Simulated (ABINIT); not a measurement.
# A GW chain in ABINIT: BeTe (F-43m), part 2 of 3

Aim: the G0W0 gap of BeTe (F-43m) on PBE, step by step.

ABINIT 10.8.3; PBE and many-body steps on it, plane waves. Known limits of the many-body steps: not at the basis limit; exchange with frozen shells missing; no spin-orbit coupling; coarse k mesh.

So far. Step 2 (Ground state): The gap is indirect, with the least direct gap 1.63 eV higher.

## Step 3: Bands along the symmetry lines

Level of this step: DFT, PBE, plane waves, norm-conserving pseudopotentials (ABINIT).

Levels along a band path, at the cheap level, show where the edges lie and whether the meshes to come will hold them.

The input, run.abi:

```
acell 3*1.0 Angstrom
rprim 
  -0.000000000000 2.831458787600 2.831458787600
  2.831458787600 0.000000000000 2.831458787600
  2.831458787600 2.831458787600 0.000000000000
ntypat 2
znucl 4 52
natom 2
typat 1 2
xred 
  0.000000000000 0.000000000000 0.000000000000
  0.750000000000 0.750000000000 0.750000000000
pp_dirpath "pseudos"
pseudos "Be.upf, Te.upf"
ecut 38
iscf -2
irdden 1
kptopt 0
nkpt 50
kpt 
  0.00000000 0.00000000 0.00000000
  -0.06250000 -0.06250000 0.00000000
  -0.12500000 -0.12500000 0.00000000
  -0.18750000 -0.18750000 0.00000000
  -0.25000000 -0.25000000 0.00000000
  -0.31250000 -0.31250000 0.00000000
  -0.37500000 -0.37500000 0.00000000
  -0.43750000 -0.43750000 0.00000000
  -0.50000000 -0.50000000 0.00000000
  -0.48437500 -0.48437500 0.03125000
  -0.46875000 -0.46875000 0.06250000
  -0.45312500 -0.45312500 0.09375000
  -0.43750000 -0.43750000 0.12500000
  -0.42187500 -0.42187500 0.15625000
  -0.40625000 -0.40625000 0.18750000
  -0.39062500 -0.39062500 0.21875000
  -0.37500000 -0.37500000 0.25000000
  -0.37500000 0.00000000 0.37500000
  -0.32812500 0.00000000 0.32812500
  -0.28125000 0.00000000 0.28125000
  -0.23437500 0.00000000 0.23437500
  -0.18750000 0.00000000 0.18750000
  -0.14062500 0.00000000 0.14062500
  -0.09375000 0.00000000 0.09375000
  -0.04687500 0.00000000 0.04687500
  0.00000000 0.00000000 0.00000000
  0.00000000 0.00000000 0.06250000
  0.00000000 0.00000000 0.12500000
  0.00000000 0.00000000 0.18750000
  0.00000000 0.00000000 0.25000000
  0.00000000 0.00000000 0.31250000
  0.00000000 0.00000000 0.37500000
  0.00000000 0.00000000 0.43750000
  -0.00000000 -0.00000000 0.50000000
  -0.06250000 -0.03125000 0.46875000
  -0.12500000 -0.06250000 0.43750000
  -0.18750000 -0.09375000 0.40625000
  -0.25000000 -0.12500000 0.37500000
  -0.31250000 -0.15625000 0.34375000
  -0.37500000 -0.18750000 0.31250000
  -0.43750000 -0.21875000 0.28125000
  -0.50000000 -0.25000000 0.25000000
  -0.50000000 -0.28125000 0.21875000
  -0.50000000 -0.31250000 0.18750000
  -0.50000000 -0.34375000 0.15625000
  -0.50000000 -0.37500000 0.12500000
  -0.50000000 -0.40625000 0.09375000
  -0.50000000 -0.43750000 0.06250000
  -0.50000000 -0.46875000 0.03125000
  -0.50000000 -0.50000000 0.00000000
istwfk *1
nband 17
nbdbuf 2
tolwfr 1e-08
nstep 40
prtwf 0
prtvol 0
indata_prefix "in"
outdata_prefix "out"
tmpdata_prefix "tmp"
```

Launch:

```bash
> OMP_NUM_THREADS=1 mpirun -n 8 abinit run.abi > log
```

Numbers of over 12 decimals in the logs are rounded to 6 here.

Output:

```text
.Version 10.8.3 of ABINIT. v10.8.2 released Aug 2026.

 Symmetries : space group F-4 3 m (#216); Bravais cF (face-center cubic)
[... echo of the input left out ...]
== DATASET  1 ==================================================================
-   mpi_nproc: 8, omp_nthreads: 1 (-1 if OMP is not activated)

--- !DatasetInfo
iteration_state: {dtset: 1, }
dimensions: {natom: 2, nkpt: 50, mband: 17, nsppol: 1, nspinor: 1, nspden: 1, mpw: 3479, }
cutoff_energies: {ecut:  38.0, pawecutdg:  -1.0, }
electrons: {nelect:   2.00000000E+01, charge:   0.00000000E+00, occopt:   1.00000000E+00, tsmear:   1.00000000E-02, }

 Real(R)+Recip(G) space primitive vectors, cartesian coordinates (Bohr,Bohr^-1):
 R(1)=  0.0000000  5.3506816  5.3506816  G(1)= -0.0934460  0.0934460  0.0934460
 R(2)=  5.3506816  0.0000000  5.3506816  G(2)=  0.0934460 -0.0934460  0.0934460
 R(3)=  5.3506816  5.3506816  0.0000000  G(3)=  0.0934460  0.0934460 -0.0934460
 Unit cell volume ucvol=  3.0637783E+02 bohr^3
 Angles (23,13,12)=  6.00000000E+01  6.00000000E+01  6.00000000E+01 degrees

 getcut: wavevector=  0.0000  0.0000  0.0000  ngfft=  45  45  45
         ecut(hartree)=     38.000   => boxcut(ratio)=   2.09542

--- Pseudopotential description ------------------------------------------------
- Be Generated using ONCVPSP code by D. R. Hamann
-  4.00000   4.00000  171031                  znucl, zion, pspdat
12 -101130 1 -1 1358                          pspcod,pspxc,lmax,lloc,mmax
     nproj     2     2     0
  pspatm : epsatm=    3.09777737
         --- l  ekb(1:nproj) -->
             0   -6.963791   -2.566656
             1   -2.597416   -0.573818
 pspatm: atomic psp has been read  and splines computed

- Te Generated using ONCVPSP code by D. R. Hamann
- 52.00000  16.00000  171031                  znucl, zion, pspdat
12 -101130 2 -1 1294                          pspcod,pspxc,lmax,lloc,mmax
     nproj     2     2     2
  pspatm : epsatm=   36.72599971
         --- l  ekb(1:nproj) -->
             0    6.377110    0.786674
[...]
pspatm: atomic psp has been read  and splines computed

--------------------------------------------------------------------------------

================================================================================
 prteigrs : about to open file out_EIG
 Non-SCF case, kpt    1 (  0.00000  0.00000  0.00000), residuals and eigenvalues=
  2.03E-09  9.50E-10  1.96E-09  3.43E-09  1.71E-09  5.57E-09  2.51E-09  2.07E-09
  4.27E-09  6.31E-09  2.36E-09  3.64E-09  7.85E-09  2.14E-09  8.84E-09  6.41E-06
  9.90E-05
 -3.5429E+00 -1.1862E+00 -1.1862E+00 -1.1862E+00 -1.1858E+00 -1.1858E+00
 -3.0187E-01  1.4612E-01  1.4612E-01  1.4612E-01  2.8053E-01  2.8053E-01
  2.8053E-01  2.8269E-01  4.5658E-01  5.2864E-01  5.2879E-01
 Non-SCF case, kpt    2 ( -0.06250 -0.06250  0.00000), residuals and eigenvalues=
[...]
Non-SCF case, kpt    3 ( -0.12500 -0.12500  0.00000), residuals and eigenvalues=
[...]
2.13E-05
[...]
3.1499E-01  3.2003E-01  4.4780E-01  4.8757E-01  5.3820E-01
[...]
Non-SCF case, kpt   49 ( -0.50000 -0.46875  0.03125), residuals and eigenvalues=
[...]
4.9862E-01  4.9884E-01  5.6886E-01  6.1205E-01  6.4311E-01
 Non-SCF case, kpt   50 ( -0.50000 -0.50000  0.00000), residuals and eigenvalues=
[...]
-3.5428E+00 -1.1863E+00 -1.1860E+00 -1.1860E+00 -1.1859E+00 -1.1857E+00
 -2.3676E-01 -3.8132E-02  5.1510E-02  5.1510E-02  2.2063E-01  2.4586E-01
  5.0179E-01  5.0179E-01  5.7165E-01  6.1962E-01  6.4925E-01

--- !ResultsGS
iteration_state: {dtset: 1, }
comment   : Summary of ground state results
lattice_vectors:
- [ -0.0000000,   5.3506816,   5.3506816, ]
- [  5.3506816,   0.0000000,   5.3506816, ]
- [  5.3506816,   5.3506816,   0.0000000, ]
lattice_lengths: [   7.56701,    7.56701,    7.56701, ]
lattice_angles: [ 60.000,  60.000,  60.000, ] # degrees, (23, 13, 12)
lattice_volume:   3.0637783E+02
convergence: {deltae:  0.000E+00, res2:  0.000E+00, residm:  9.950E-09, diffor:  0.000E+00, }
etotal    :  -1.18839809E+02
entropy   :   0.00000000E+00
fermie    :   1.46115151E-01
cartesian_stress_tensor: null
pressure_GPa: null
xred      :
- [  0.0000E+00,   0.0000E+00,   0.0000E+00, Be]
- [  7.5000E-01,   7.5000E-01,   7.5000E-01, Te]
cartesian_forces: null
force_length_stats: {min: null, max: null, mean: null, }

 Integrated electronic density in atomic spheres:
 ------------------------------------------------
 Atom  Sphere_radius  Integrated_density
[...]
================================================================================

 ----iterations are completed or convergence reached----

 Mean square residual over all n,k,spin=   42.814E-10; max=  99.498E-10
 reduced coordinates (array xred) for    2 atoms
       0.000000000000      0.000000000000      0.000000000000
       0.750000000000      0.750000000000      0.750000000000

 cartesian coordinates (angstrom) at end:
    1      0.000000     0.000000     0.000000
    2      4.247188     4.247188     4.247188
 length scales=  1.889726125908  1.889726125908  1.889726125908 bohr
              =  1.000000000000  1.000000000000  1.000000000000 angstroms
 prteigrs : about to open file out_EIG
 Eigenvalues (hartree) for nkpt=  50  k points:
 kpt#   1, nband= 17, wtk=  1.00000, kpt=  0.0000  0.0000  0.0000 (reduced coord)
[...]
kpt#   2, nband= 17, wtk=  1.00000, kpt= -0.0625 -0.0625  0.0000 (reduced coord)
[...]
kpt#   3, nband= 17, wtk=  1.00000, kpt= -0.1250 -0.1250  0.0000 (reduced coord)
[...]
kpt#  49, nband= 17, wtk=  1.00000, kpt= -0.5000 -0.4687  0.0313 (reduced coord)
[...]
0.64311
 kpt#  50, nband= 17, wtk=  1.00000, kpt= -0.5000 -0.5000  0.0000 (reduced coord)
  -3.54284   -1.18625   -1.18599   -1.18599   -1.18587   -1.18572   -0.23676   -0.03813
   0.05151    0.05151    0.22063    0.24586    0.50179    0.50179    0.57165    0.61962
   0.64925

== END DATASET(S) ==============================================================
================================================================================

 -outvars: echo values of variables after computation  --------
            nband          17
             nkpt          50
          spgroup         216
 [... the other variables as echoed above ...]

 Calculation completed.
```

Wall time 7 s (8 MPI ranks of Arm Neoverse V2, shared host); peak memory 0.54 GiB; 55 s of CPU time.

This step gave:

```
gap                        : 2.028 eV
k of the valence top       : 0, 0, 0
k of the conduction bottom : -0.5, -0.5, 0
least direct gap           : 3.657 eV
```

The gap is 2.028 eV, as in the run before at this level.

The electronic bands at the labelled points (eV, zero at the top of the highest filled band):

```tsv
point	band 7	band 8	band 9	band 10	band 11	band 12	band 13	band 14
Γ	-12.19	0.00	0.00	0.00	3.66	3.66	3.66	3.72
X	-10.42	-5.01	-2.57	-2.57	2.03	2.71	9.68	9.68
U	-10.44	-4.67	-3.78	-2.17	2.75	5.30	7.89	8.17
jump to K	-10.44	-4.67	-3.78	-2.17	2.75	5.30	7.89	8.17
Γ	-12.19	0.00	0.00	0.00	3.66	3.66	3.66	3.72
L	-10.89	-5.42	-1.10	-1.10	3.06	4.63	4.63	7.93
W	-10.39	-4.50	-3.60	-3.12	5.30	5.58	5.62	6.17
X	-10.42	-5.01	-2.57	-2.57	2.03	2.71	9.68	9.68
```

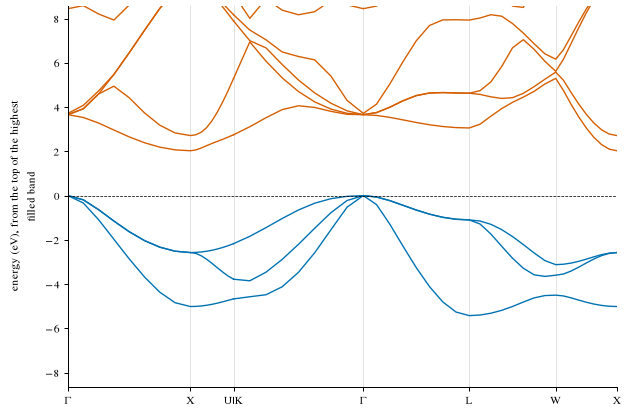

Electronic bands along the path; lines of filled and empty bands in two colours.

## Step 4: Empty states on the mesh, 4×4×4 mesh, 91 bands

The sums over transitions need many empty states on a uniform mesh; this step solves for them.

The input, run.abi:

```
acell 3*1.0 Angstrom
rprim 
  -0.000000000000 2.831458787600 2.831458787600
  2.831458787600 0.000000000000 2.831458787600
  2.831458787600 2.831458787600 0.000000000000
ntypat 2
znucl 4 52
natom 2
typat 1 2
xred 
  0.000000000000 0.000000000000 0.000000000000
  0.750000000000 0.750000000000 0.750000000000
pp_dirpath "pseudos"
pseudos "Be.upf, Te.upf"
ecut 38
ngkpt 4 4 4
nshiftk 1
shiftk 0 0 0
kptopt 1
chksymbreak 0
iscf -2
irdden 1
istwfk *1
nband 91
nbdbuf 8
tolwfr 1e-09
nstep 60
prtvol 0
indata_prefix "in"
outdata_prefix "out"
tmpdata_prefix "tmp"
```

Output:

```text
.Version 10.8.3 of ABINIT. v10.8.2 released Aug 2026.

 Symmetries : space group F-4 3 m (#216); Bravais cF (face-center cubic)
[... echo of the input left out ...]
== DATASET  1 ==================================================================
-   mpi_nproc: 8, omp_nthreads: 1 (-1 if OMP is not activated)

--- !DatasetInfo
iteration_state: {dtset: 1, }
dimensions: {natom: 2, nkpt: 8, mband: 91, nsppol: 1, nspinor: 1, nspden: 1, mpw: 3479, }
cutoff_energies: {ecut:  38.0, pawecutdg:  -1.0, }
electrons: {nelect:   2.00000000E+01, charge:   0.00000000E+00, occopt:   1.00000000E+00, tsmear:   1.00000000E-02, }

 Real(R)+Recip(G) space primitive vectors, cartesian coordinates (Bohr,Bohr^-1):
 R(1)=  0.0000000  5.3506816  5.3506816  G(1)= -0.0934460  0.0934460  0.0934460
 R(2)=  5.3506816  0.0000000  5.3506816  G(2)=  0.0934460 -0.0934460  0.0934460
 R(3)=  5.3506816  5.3506816  0.0000000  G(3)=  0.0934460  0.0934460 -0.0934460
 Unit cell volume ucvol=  3.0637783E+02 bohr^3
 Angles (23,13,12)=  6.00000000E+01  6.00000000E+01  6.00000000E+01 degrees

 getcut: wavevector=  0.0000  0.0000  0.0000  ngfft=  45  45  45
         ecut(hartree)=     38.000   => boxcut(ratio)=   2.09542

--- Pseudopotential description ------------------------------------------------
- Be Generated using ONCVPSP code by D. R. Hamann
-  4.00000   4.00000  171031                  znucl, zion, pspdat
12 -101130 1 -1 1358                          pspcod,pspxc,lmax,lloc,mmax
     nproj     2     2     0
  pspatm : epsatm=    3.09777737
         --- l  ekb(1:nproj) -->
             0   -6.963791   -2.566656
             1   -2.597416   -0.573818
 pspatm: atomic psp has been read  and splines computed

- Te Generated using ONCVPSP code by D. R. Hamann
- 52.00000  16.00000  171031                  znucl, zion, pspdat
12 -101130 2 -1 1294                          pspcod,pspxc,lmax,lloc,mmax
     nproj     2     2     2
  pspatm : epsatm=   36.72599971
         --- l  ekb(1:nproj) -->
             0    6.377110    0.786674
[...]
pspatm: atomic psp has been read  and splines computed

--------------------------------------------------------------------------------

================================================================================
 prteigrs : about to open file out_EIG
 Non-SCF case, kpt    1 (  0.00000  0.00000  0.00000), residuals and eigenvalues=
  8.92E-10  6.91E-11  1.22E-10  9.00E-11  8.24E-11  6.00E-11  9.01E-11  3.64E-11
  4.84E-11  1.05E-10  7.80E-11  1.69E-10  1.32E-10  9.26E-11  1.23E-10  3.98E-11
  9.52E-10  5.95E-11  9.68E-11  7.73E-10  5.53E-11  8.09E-11  1.49E-10  8.04E-10
[...]
-3.5429E+00 -1.1862E+00 -1.1862E+00 -1.1862E+00 -1.1858E+00 -1.1858E+00
 -3.0187E-01  1.4612E-01  1.4612E-01  1.4612E-01  2.8053E-01  2.8053E-01
  2.8053E-01  2.8269E-01  4.5658E-01  5.2863E-01  5.2863E-01  5.6712E-01
[...]
2.8849E+00  2.8849E+00  2.9237E+00  2.9237E+00  2.9385E+00  3.0054E+00
  3.0405E+00  3.0405E+00  3.0414E+00  3.0435E+00  3.0435E+00  3.0446E+00
  3.0450E+00
 prteigrs : prtvol=0 or 1, do not print more k-points.

--- !ResultsGS
iteration_state: {dtset: 1, }
comment   : Summary of ground state results
lattice_vectors:
- [ -0.0000000,   5.3506816,   5.3506816, ]
- [  5.3506816,   0.0000000,   5.3506816, ]
- [  5.3506816,   5.3506816,   0.0000000, ]
lattice_lengths: [   7.56701,    7.56701,    7.56701, ]
lattice_angles: [ 60.000,  60.000,  60.000, ] # degrees, (23, 13, 12)
lattice_volume:   3.0637783E+02
convergence: {deltae:  0.000E+00, res2:  0.000E+00, residm:  9.929E-10, diffor:  0.000E+00, }
etotal    :  -1.18839809E+02
entropy   :   0.00000000E+00
fermie    :   1.46115151E-01
cartesian_stress_tensor: null
pressure_GPa: null
xred      :
- [  0.0000E+00,   0.0000E+00,   0.0000E+00, Be]
- [  7.5000E-01,   7.5000E-01,   7.5000E-01, Te]
cartesian_forces: null
force_length_stats: {min: null, max: null, mean: null, }

 Integrated electronic density in atomic spheres:
 ------------------------------------------------
 Atom  Sphere_radius  Integrated_density
[...]
================================================================================

 ----iterations are completed or convergence reached----

 Mean square residual over all n,k,spin=   43.518E-11; max=  99.292E-11
 reduced coordinates (array xred) for    2 atoms
[...]
0.750000000000      0.750000000000      0.750000000000

 cartesian coordinates (angstrom) at end:
    1      0.000000     0.000000     0.000000
    2      4.247188     4.247188     4.247188
 length scales=  1.889726125908  1.889726125908  1.889726125908 bohr
              =  1.000000000000  1.000000000000  1.000000000000 angstroms
 prteigrs : about to open file out_EIG
 Eigenvalues (hartree) for nkpt=   8  k points:
 kpt#   1, nband= 91, wtk=  0.01563, kpt=  0.0000  0.0000  0.0000 (reduced coord)
[...]
2.58312    2.60361    2.70022    2.70022    2.70022    2.88491    2.88491    2.88491
   2.92368    2.92368    2.93853    3.00541    3.04054    3.04054    3.04142    3.04345
   3.04345    3.04464    3.04498
 prteigrs : prtvol=0 or 1, do not print more k-points.

== END DATASET(S) ==============================================================
================================================================================

 -outvars: echo values of variables after computation  --------
            nband          91
             nkpt           8
          spgroup         216
 [... the other variables as echoed above ...]

 Calculation completed.
```

Wall time 9.3 s (8 MPI ranks); peak memory 0.56 GiB; 73 s of CPU time.

This step gave:

```
gap                                                           : 2.028 eV
k of the valence top                                          : 0, 0, 0
k of the conduction bottom                                    : 0.5, 0.5, 0
least direct gap                                              : 3.657 eV
k points computed                                             : 8
lowest point of the top converged band, above the valence top : 71.0348 eV
```

On this mesh the gap is 2.028 eV.

## Step 5: Screening, 4×4×4 mesh, 83 bands, screening to 136.1 eV

The RPA dielectric matrix is built and inverted for each q.

This step: RPA screening on PBE, plane waves, norm-conserving pseudopotentials.

Changes to run.abi since step 4:

```diff
@@ -20,10 +20,11 @@
 chksymbreak 0
-iscf -2
-irdden 1
 istwfk *1
-nband 91
-nbdbuf 8
-tolwfr 1e-09
-nstep 60
-prtvol 0
+occopt 1
+irdwfk 1
+optdriver 3
+nband 83
+ecuteps 5
+inclvkb 2
+awtr 1
+symchi 1
 indata_prefix "in"
```

Output:

```text
.Version 10.8.3 of ABINIT. v10.8.2 released Aug 2026.

 Symmetries : space group F-4 3 m (#216); Bravais cF (face-center cubic)
[... echo of the input left out ...]
== DATASET  1 ==================================================================
-   mpi_nproc: 8, omp_nthreads: 1 (-1 if OMP is not activated)

--- !DatasetInfo
iteration_state: {dtset: 1, }
dimensions: {natom: 2, nkpt: 8, mband: 83, nsppol: 1, nspinor: 1, nspden: 1, mpw: 3479, }
cutoff_energies: {ecut:  38.0, pawecutdg:  -1.0, }
electrons: {nelect:   2.00000000E+01, charge:   0.00000000E+00, occopt:   1.00000000E+00, tsmear:   1.00000000E-02, }

 SCREENING: Calculation of the susceptibility and dielectric matrices

 Based on a program developped by R.W. Godby, V. Olevano, G. Onida, and L. Reining.
 Incorporated in ABINIT by V. Olevano, G.-M. Rignanese, and M. Torrent.
.Using double precision arithmetic ; gwpc =  8

[... cell and pseudopotentials left out ...]
--------------------------------------------------------------------------------

 ==== K-mesh for the wavefunctions ====
 Number of points in the irreducible wedge :     8
[... list of points left out ...]
 Together with 24 symmetry operations and time-reversal symmetry
 yields    64 points in the full Brillouin Zone.

 ==== Q-mesh for the screening function ====
 Number of points in the irreducible wedge :     8
[... list of points left out ...]
 Together with 24 symmetry operations and time-reversal symmetry
 yields    64 points in the full Brillouin Zone.

 setmesh: FFT mesh size selected  =    30x   30x   30
          total number of points  =        27000

 vcoul_init : cutoff-mode = AUXILIARY_FUNCTION
 q-points for optical limit:   1
     1)      0.000010    0.000020    0.000030

- screening: taking advantage of time-reversal symmetry
- Maximum band index for partially occupied states nbvw = 10
- Remaining bands to be divided among processors   nbcw = 73
- Number of bands treated by each node ~9

 Number of electrons calculated from density =   20.0000; Expected =   20.0000
 average of density, n =  0.065279
 r_s =    1.5407
 omega_plasma =   24.6457 [eV]

 calculating chi0 at frequencies [eV] :
  1    0.000000E+00    0.000000E+00
  2    0.000000E+00    2.464574E+01

--------------------------------------------------------------------------------
  q-point number  1        q = ( 0.000000, 0.000000, 0.000000) [r.l.u.]
--------------------------------------------------------------------------------
[... chi0 elements left out ...]
 For q-point:  0.000010 0.000020 0.000030
  dielectric constant =   8.9710
  dielectric constant without local fields =  10.2521

  Average fulfillment of the sum rule on Im[epsilon] for q-point    1 :     72.80  [%]
[... wings left out ...]
  q-point number  2        q = ( 0.250000, 0.000000, 0.000000) [r.l.u.]
--------------------------------------------------------------------------------
[... chi0 elements left out ...]
  Average fulfillment of the sum rule on Im[epsilon] for q-point    2 :     92.47  [%]

 [... 6 further q-points ...]
```

The job ended after 8.9 s (8 MPI ranks; peak memory 1.2 GiB; 70 s of CPU time).

This step gave:

- ε∞ with local fields, on this mesh, along the program's q direction: 8.971
- the same without local fields: 10.25
- plasma frequency: 24.65 eV
- plane waves in the screening matrix: 169

Local fields lower ε∞ by 12 %. On a Γ-centred mesh this coarse the value itself is usually too large, while a short band sum pulls it down.

(Continued in part 3 of 3.)

[Paths, hosts, dates, memory and timing lines, banners, echoed tables and standing remarks are left out of the program output.]

[Logs are printed without paths, hosts, clocks, repeated set-up lines and the standing remarks that a program may print on its own settings, such as how far it seeks lower states.]

[Runs of the session that timed out or met a known fault of the program may be left out.]

[Hosts, paths, dates, database ids (printed as entryN), source tags and the programs' standing remarks are cut or masked in the printed files.]

[G0W0 gaps are taken among the corrected bands and points alone; a level outside them can change the order at an edge.]

[Where the unnamed code stands beside ABINIT at settings called matched, ABINIT's density can come from a denser mesh and the files from another edition; pairs whose starting gaps differed by over 0.03 eV were left out, so agreement reads better than it is.]
